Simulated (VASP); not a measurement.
# AlN: density of states

AlN in the hexagonal space group P6₃mc; a = 3.128 Å and c = 5.018 Å. Calculated in VASP with the PBE functional (12 × 12 × 7 k-points). The cell was relaxed with PBE. Zero is the top of the valence band.

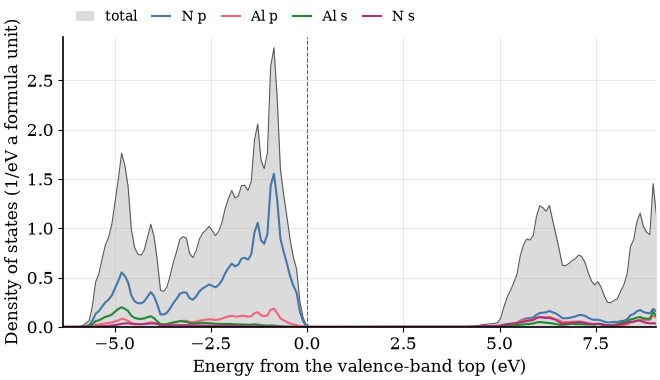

On the mesh of the run the filled and the empty states are 4.06 eV apart. The filled states reach without a break from zero down to about −5.8 eV and hold 6 electrons a formula unit; taken together they are mainly N p (about 45 %). The run's other 2 electrons a formula unit lie deeper. PBE as a rule gives too small a gap, so the measured one is probably larger. Just above the gap the states are so sparse that the curve seems empty up to about 4.5 eV. Shares are parts of the total, and like the curves by orbital they count only what lies inside spheres round the atoms.

Cost of the run (VASP, SCF and DOS, PBE, AlN, 4 atoms, k-mesh 12×12×7, cutoff 520 eV): 44 s of wall time on 4 MPI ranks of AMD EPYC 7571, shared host.
